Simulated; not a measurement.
# Real and imaginary parts of ε for NaH

NaH, cubic, space group Fm3̄m (No. 225), with a = 4.880 Å. The response was computed with PBE, from independent transitions between the bands, on a mesh of 12 × 12 × 12 k-points, with Gaussian lines of 0.33 eV full width.

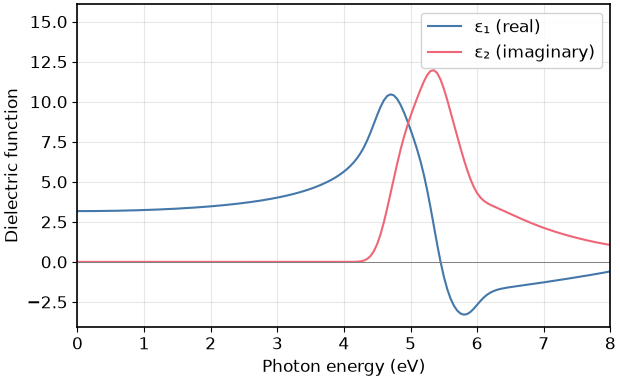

With the ions held still, the dielectric constant at zero frequency is 3.17; its root, 1.78, is the refractive index between the lattice vibrations and the gap. ε₂ is largest at 5.3 eV, where it reaches 12.0. ε₁ turns negative at 5.5 eV. The smallest vertical gap on the mesh is 4.56 eV.

Weak waves in the curves can still stem from the k-mesh. The attraction between electron and hole is left out; with a gap this wide it binds excitons that shape the first part of a measured spectrum. Local fields are left out too. The smallest gap of all, 3.71 eV on the mesh, is indirect; the weak absorption that sets in there needs phonons and is missing here. PBE as a rule gives too small gaps, so direct absorption probably starts at a higher energy in the real crystal.

Measured cost: 1.2 s on 4 threads of AMD EPYC 9R45 (Zen 5), shared host (SCF and optical response, PBE, NaH, 2 atoms, k-mesh 8×8×8, cutoff 420 eV, dense mesh 12×12×12).
